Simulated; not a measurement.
C₂HO (charge +1): single-point calculation

System: C₂HO, charge +1, SMILES [C+]#CO.
Method: RKS PBE0-D4/def2-TZVPP.

The geometry is a minimum found at another level. The geometry comes from this level: PBE0-D4/def2-TZVP.

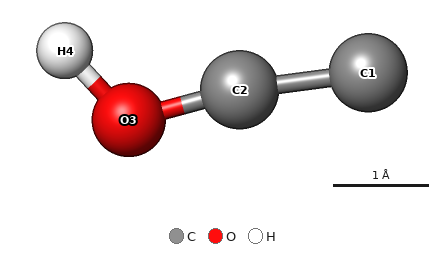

*The structure as given in the input (ball-and-stick view, seen on its broad side; atoms are numbered from 1 in the order of the input).*

### Key numbers

```json
{"quantity": "outcome", "value": "converged"}
{"quantity": "total energy", "value": "−4117.6137 eV"}
{"quantity": "mean-field energy", "value": "−4117.5873 eV"}
{"quantity": "dispersion energy", "value": "−0.0264 eV"}
{"quantity": "SCF solution under orbital rotations", "value": "stable"}
{"quantity": "HOMO", "value": "−16.00 eV"}
{"quantity": "LUMO", "value": "−13.38 eV"}
{"quantity": "hardware", "value": "2 threads of Arm Neoverse V1, 95 GiB of memory available, shared host"}
{"quantity": "wall time", "value": "1.4 s (CPU time 2.1 s)"}
{"quantity": "peak memory", "value": "0.12 GiB"}
```

### Input
```yaml
crystal:
  periodic: [false, false, false]
  atoms:
    - {symbol: C, position_ang: [-1.650150, 0.524745, 0.380175]}
    - {symbol: C, position_ang: [-0.363641, 0.203512, 0.044510]}
    - {symbol: O, position_ang: [0.782674, 0.065638, -0.325540]}
    - {symbol: H, position_ang: [1.231117, -0.793904, -0.099145]}
basis:
  gaussian: {orbitals: def2-TZVPP}
total_charge: 1
hamiltonian: {xc: pbe0, dispersion: d4}
output: {orbitals: {seedname: orbitals}}
```

Command:
```bash
dft run in.yaml --threads 2 --pin off --events-out ev --progress --plain --max-ram 4352MiB
```

### Output
```
Functional definition: PBE0
  name "PBE0"
  cite "Adamo & Barone, J. Chem. Phys. 110, 6158 (1999) doi:10.1063/1.478522"
  cite "Perdew, Burke & Ernzerhof, Phys. Rev. Lett. 77, 3865 (1996) doi:10.1103/PhysRevLett.77.3865"
  parent pbe
  parameter a = 0.25
  parameter kappa = 0.804
  parameter beta = 0.06672455060314922
  exchange = (1 - a)*pbe_x(kappa = kappa, mu = beta*pi^2/3) + a*exact_x
  correlation = pbe_c(beta = beta)
570 factors; their error is unknown
mean field evaluation 1: about -4110.5675 eV, gradient 6.6e1 eV
mean field evaluation 2: about -4085.0183 eV, gradient 1.3e2 eV
mean field evaluation 4: about -4117.5177 eV, gradient 4.9e0 eV
mean field evaluation 8: about -4117.5871 eV, gradient 3.7e-1 eV
mean field evaluation 16: about -4117.5873 eV, gradient 5.9e-5 eV
mean field -4117.58728342 eV, -151.3185416649 hartree, gradient 6.0e-5 eV, S^2 0.000000; 2 other end points of the search recorded, 0 dependent functions left out
reference -4117.58730436 eV, -151.3185424343 hartree; 10, 10 occupied and 97, 97 virtual orbitals, 570 factors
Total energy: -4117.61367959 eV, -151.3195117061 hartree
```

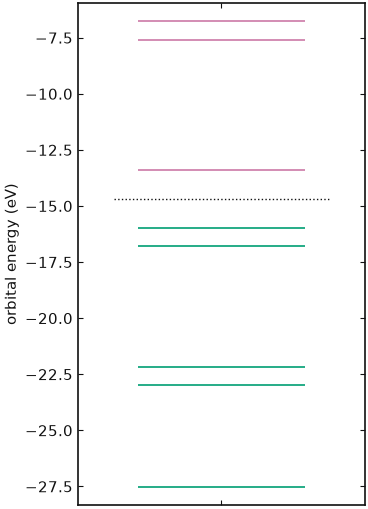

*Orbital energies near the frontier; the dotted line parts filled from empty levels, and levels within 0.02 eV of each other stand side by side.*

Highest filled −16.00 eV, lowest empty −13.38 eV, 2.62 eV apart.
